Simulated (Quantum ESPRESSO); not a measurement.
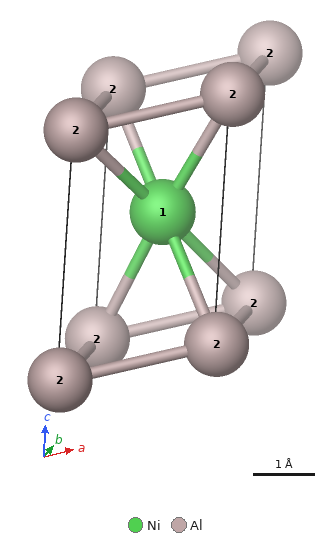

Figure 1. The structure as given in the input (ball-and-stick view of the reduced cell, seen at an oblique angle; atoms are numbered from 1 in the order of the input).

**Single-point calculation, with input and output: AlNi (part 1 of 2)**

System: AlNi (P1, 2 atoms in the cell).
Method: Kohn-Sham DFT of a periodic cell, PBE, SSSP 1.3 efficiency PBE, spin-polarised (Quantum ESPRESSO 7.5).

The structure derives from a Materials Project entry.

**Input file**
```
&CONTROL
  calculation = 'scf'
  prefix = 'pwscf'
  outdir = './tmp'
  pseudo_dir = './pseudo'
  tprnfor = .true.
  tstress = .true.
  disk_io = 'nowf'
/
&SYSTEM
  ibrav = 0
  nat = 2
  ntyp = 2
  ecutwfc = 55
  ecutrho = 440
  nbnd = 20
  occupations = 'smearing'
  smearing = 'gaussian'
  degauss = 0.00367493
  nspin = 2
  starting_magnetization(1) = 0.0556
  starting_magnetization(2) = 0
/
&ELECTRONS
  conv_thr = 4d-10
  electron_maxstep = 120
  mixing_beta = 0.3
/
ATOMIC_SPECIES
Ni    58.6934 ni_pbe_v1.4.uspp.F.UPF
Al    26.9815 Al.pbe-n-kjpaw_psl.1.0.0.UPF
CELL_PARAMETERS angstrom
   2.3006810000   -1.3946800000    0.0000000000
   2.3006810000    1.3946800000    0.0000000000
  -1.3564510000    0.0000000000    3.8808380000
ATOMIC_POSITIONS crystal
Ni     0.4933490000    0.5176930000    0.5254920000
Al    -0.0260580000    0.0293240000    0.0066460000
K_POINTS automatic
6 6 4 0 0 0
```

Run as:
```bash
OMP_NUM_THREADS=1 pw.x -in pw.in > pw.out
```

**The program's output**
```
This program is part of the open-source Quantum ESPRESSO suite
     for quantum simulation of materials; please cite
         "P. Giannozzi et al., J. Phys.:Condens. Matter 21 395502 (2009);
         "P. Giannozzi et al., J. Phys.:Condens. Matter 29 465901 (2017);
         "P. Giannozzi et al., J. Chem. Phys. 152 154105 (2020);
          URL
     in publications or presentations arising from this work. More details at

     file Al.pbe-n-kjpaw_psl.1.0.0.UPF: wavefunction(s)  3S 3P renormalized

     G-vector sticks info
     --------------------
     sticks:   dense  smooth     PW     G-vecs:    dense   smooth      PW
     Sum         797     397    129                26177     9243    1747

     Using Slab Decomposition

     bravais-lattice index     =            0
     lattice parameter (alat)  =       5.0841  a.u.
     unit-cell volume          =     168.0672 (a.u.)^3
     number of atoms/cell      =            2
     number of atomic types    =            2
     number of electrons       =        21.00
     number of Kohn-Sham states=           20
     kinetic-energy cutoff     =      55.0000  Ry
     charge density cutoff     =     440.0000  Ry
     scf convergence threshold =      4.0E-10
     mixing beta               =       0.3000
     number of iterations used =            8  plain     mixing
     Exchange-correlation= SLA  PW   PBX  PBC
                           (   1   4   3   4   0   0   0)

     celldm(1)=   5.084124  celldm(2)=   0.000000  celldm(3)=   0.000000
     celldm(4)=   0.000000  celldm(5)=   0.000000  celldm(6)=   0.000000

     crystal axes: (cart. coord. in units of alat)
               a(1) = (   0.855144  -0.518391   0.000000 )
               a(2) = (   0.855144   0.518391   0.000000 )
               a(3) = (  -0.504181   0.000000   1.442475 )

     reciprocal axes: (cart. coord. in units 2 pi/alat)
               b(1) = (  0.584697 -0.964523  0.204366 )
               b(2) = (  0.584697  0.964523  0.204366 )
               b(3) = ( -0.000000  0.000000  0.693253 )

     PseudoPot. # 1 for Ni read from file:
     ni_pbe_v1.4.uspp.F.UPF
     Pseudo is Ultrasoft + core correction, Zval = 18.0
     Generated by new atomic code, or converted to UPF format
     Using radial grid of  865 points,  6 beta functions with:
                l(1) =   0
                l(2) =   0
                l(3) =   1
                l(4) =   1
                l(5) =   2
                l(6) =   2
     Q(r) pseudized with 10 coefficients,  rinner =    0.980   0.980   0.980
                                                       0.980   0.980

     PseudoPot. # 2 for Al read from file:
     Al.pbe-n-kjpaw_psl.1.0.0.UPF
     Pseudo is Projector augmented-wave + core cor, Zval =  3.0
     Generated using "atomic" code by A. Dal Corso  v.5.1
     Shape of augmentation charge: PSQ
     Using radial grid of 1135 points,  6 beta functions with:
                l(1) =   0
                l(2) =   0
                l(3) =   1
                l(4) =   1
                l(5) =   2
                l(6) =   2
     Q(r) pseudized with 0 coefficients

     atomic species   valence    mass     pseudopotential
     Ni               18.00    58.69340     Ni( 1.00)
     Al                3.00    26.98150     Al( 1.00)

     Starting magnetic structure
     atomic species   magnetization
     Ni              0.056
     Al              0.000

     No symmetry found

   Cartesian axes

     site n.     atom                  positions (alat units)
         1        Ni     tau(   1) = (   0.5996430   0.0126197   0.7580090  )
         2        Al     tau(   2) = (  -0.0005579   0.0287095   0.0095867  )

     number of k points=    76  Gaussian smearing, width (Ry)=  0.0037
                       cart. coord. in units 2pi/alat
        k(    1) = (   0.0000000   0.0000000   0.0000000), wk =   0.0069444
        k(    2) = (   0.0000000   0.0000000   0.1733132), wk =   0.0138889
        k(    3) = (   0.0000000   0.0000000  -0.3466265), wk =   0.0069444
        k(    4) = (   0.0974495   0.1607539   0.0340611), wk =   0.0138889
        k(    5) = (   0.0974495   0.1607539   0.2073743), wk =   0.0138889
        k(    6) = (   0.0974495   0.1607539  -0.3125654), wk =   0.0138889
        k(    7) = (   0.0974495   0.1607539  -0.1392522), wk =   0.0138889
        k(    8) = (   0.1948990   0.3215077   0.0681221), wk =   0.0138889
        k(    9) = (   0.1948990   0.3215077   0.2414354), wk =   0.0138889
        k(   10) = (   0.1948990   0.3215077  -0.2785044), wk =   0.0138889
        k(   11) = (   0.1948990   0.3215077  -0.1051911), wk =   0.0138889
        k(   12) = (  -0.2923485  -0.4822616  -0.1021832), wk =   0.0069444
        k(   13) = (  -0.2923485  -0.4822616   0.0711301), wk =   0.0138889
        k(   14) = (  -0.2923485  -0.4822616  -0.4488097), wk =   0.0069444
        k(   15) = (   0.1948990   0.0000000   0.0681221), wk =   0.0138889
        k(   16) = (   0.1948990   0.0000000   0.2414354), wk =   0.0138889
        k(   17) = (   0.1948990   0.0000000  -0.2785044), wk =   0.0138889
        k(   18) = (   0.1948990   0.0000000  -0.1051911), wk =   0.0138889
        k(   19) = (   0.2923485   0.1607539   0.1021832), wk =   0.0138889
        k(   20) = (   0.2923485   0.1607539   0.2754964), wk =   0.0138889
        k(   21) = (   0.2923485   0.1607539  -0.2444433), wk =   0.0138889
        k(   22) = (   0.2923485   0.1607539  -0.0711301), wk =   0.0138889
        k(   23) = (  -0.1948990  -0.6430155  -0.0681221), wk =   0.0138889
        k(   24) = (  -0.1948990  -0.6430155   0.1051911), wk =   0.0138889
        k(   25) = (  -0.1948990  -0.6430155  -0.4147486), wk =   0.0138889
        k(   26) = (  -0.1948990  -0.6430155  -0.2414354), wk =   0.0138889
        k(   27) = (  -0.0974495  -0.4822616  -0.0340611), wk =   0.0138889
        k(   28) = (  -0.0974495  -0.4822616   0.1392522), wk =   0.0138889
        k(   29) = (  -0.0974495  -0.4822616  -0.3806875), wk =   0.0138889
        k(   30) = (  -0.0974495  -0.4822616  -0.2073743), wk =   0.0138889
        k(   31) = (   0.0000000  -0.3215077   0.0000000), wk =   0.0138889
        k(   32) = (   0.0000000  -0.3215077   0.1733132), wk =   0.0138889
        k(   33) = (   0.0000000  -0.3215077  -0.3466265), wk =   0.0138889
        k(   34) = (   0.3897980   0.0000000   0.1362443), wk =   0.0138889
        k(   35) = (   0.3897980   0.0000000   0.3095575), wk =   0.0138889
        k(   36) = (   0.3897980   0.0000000  -0.2103822), wk =   0.0138889
        k(   37) = (   0.3897980   0.0000000  -0.0370690), wk =   0.0138889
        k(   38) = (  -0.0974495  -0.8037693  -0.0340611), wk =   0.0138889
        k(   39) = (  -0.0974495  -0.8037693   0.1392522), wk =   0.0138889
        k(   40) = (  -0.0974495  -0.8037693  -0.3806875), wk =   0.0138889
        k(   41) = (  -0.0974495  -0.8037693  -0.2073743), wk =   0.0138889
        k(   42) = (  -0.0000000  -0.6430155  -0.0000000), wk =   0.0138889
        k(   43) = (  -0.0000000  -0.6430155   0.1733132), wk =   0.0138889
        k(   44) = (  -0.0000000  -0.6430155  -0.3466265), wk =   0.0138889
        k(   45) = (  -0.5846970   0.0000000  -0.2043664), wk =   0.0069444
        k(   46) = (  -0.5846970   0.0000000  -0.0310531), wk =   0.0138889
        k(   47) = (  -0.5846970   0.0000000  -0.5509929), wk =   0.0069444
        k(   48) = (  -0.0974495   0.1607539  -0.0340611), wk =   0.0138889
        k(   49) = (  -0.0974495   0.1607539  -0.2073743), wk =   0.0138889
        k(   50) = (  -0.0974495   0.1607539   0.3125654), wk =   0.0138889
        k(   51) = (  -0.0974495   0.1607539   0.1392522), wk =   0.0138889
        k(   52) = (  -0.1948990   0.3215077  -0.0681221), wk =   0.0138889
        k(   53) = (  -0.1948990   0.3215077  -0.2414354), wk =   0.0138889
        k(   54) = (  -0.1948990   0.3215077   0.2785044), wk =   0.0138889
        k(   55) = (  -0.1948990   0.3215077   0.1051911), wk =   0.0138889
        k(   56) = (   0.2923485  -0.4822616   0.1021832), wk =   0.0069444
        k(   57) = (   0.2923485  -0.4822616  -0.0711301), wk =   0.0138889
        k(   58) = (   0.2923485  -0.4822616   0.4488097), wk =   0.0069444
        k(   59) = (  -0.2923485   0.1607539  -0.1021832), wk =   0.0138889
        k(   60) = (  -0.2923485   0.1607539  -0.2754964), wk =   0.0138889
        k(   61) = (  -0.2923485   0.1607539   0.2444433), wk =   0.0138889
        k(   62) = (  -0.2923485   0.1607539   0.0711301), wk =   0.0138889
        k(   63) = (   0.1948990  -0.6430155   0.0681221), wk =   0.0138889
        k(   64) = (   0.1948990  -0.6430155  -0.1051911), wk =   0.0138889
        k(   65) = (   0.1948990  -0.6430155   0.4147486), wk =   0.0138889
        k(   66) = (   0.1948990  -0.6430155   0.2414354), wk =   0.0138889
        k(   67) = (   0.0974495  -0.4822616   0.0340611), wk =   0.0138889
        k(   68) = (   0.0974495  -0.4822616  -0.1392522), wk =   0.0138889
        k(   69) = (   0.0974495  -0.4822616   0.3806875), wk =   0.0138889
        k(   70) = (   0.0974495  -0.4822616   0.2073743), wk =   0.0138889
        k(   71) = (  -0.0000000  -0.3215077  -0.1733132), wk =   0.0138889
        k(   72) = (   0.0974495  -0.8037693   0.0340611), wk =   0.0138889
        k(   73) = (   0.0974495  -0.8037693  -0.1392522), wk =   0.0138889
        k(   74) = (   0.0974495  -0.8037693   0.3806875), wk =   0.0138889
        k(   75) = (   0.0974495  -0.8037693   0.2073743), wk =   0.0138889
        k(   76) = (  -0.0000000  -0.6430155  -0.1733132), wk =   0.0138889

     Dense  grid:    26177 G-vectors     FFT dimensions: (  36,  36,  54)

     Smooth grid:     9243 G-vectors     FFT dimensions: (  24,  24,  40)

     Check: negative core charge=   -0.000006
     Generating pointlists ...
     new r_m :   0.3681 (alat units)  1.8713 (a.u.) for type    1
     new r_m :   0.3681 (alat units)  1.8713 (a.u.) for type    2

     Initial potential from superposition of free atoms

     starting charge      18.9977, renormalised to      21.0000
     Starting wfcs are   17 randomized atomic wfcs +    3 random wfcs

     Self-consistent Calculation

     iteration #  1     ecut=    55.00 Ry     beta= 0.30
     Davidson diagonalization with overlap
     ethr =  1.00E-02,  avg # of iterations =  6.3

     total energy              =    -365.31270880 Ry
     estimated scf accuracy    <      58.59953348 Ry

     total magnetization       =     0.10 Bohr mag/cell
     absolute magnetization    =     0.11 Bohr mag/cell

     iteration #  2     ecut=    55.00 Ry     beta= 0.30
     Davidson diagonalization with overlap
     ethr =  1.00E-02,  avg # of iterations =  3.0

     total energy              =    -382.62002411 Ry
     estimated scf accuracy    <      16.24170894 Ry

     total magnetization       =     0.07 Bohr mag/cell
     absolute magnetization    =     0.07 Bohr mag/cell

     iteration #  3     ecut=    55.00 Ry     beta= 0.30
     Davidson diagonalization with overlap
     ethr =  1.00E-02,  avg # of iterations =  2.0

     total energy              =    -382.93897567 Ry
     estimated scf accuracy    <       3.24793429 Ry

     total magnetization       =     0.05 Bohr mag/cell
     absolute magnetization    =     0.07 Bohr mag/cell
```

The PBE single point behind this (2 atoms in its input) took 1.9 min (wall time) on one thread of Arm Neoverse V1. The host was shared with other jobs, which can slow a run.
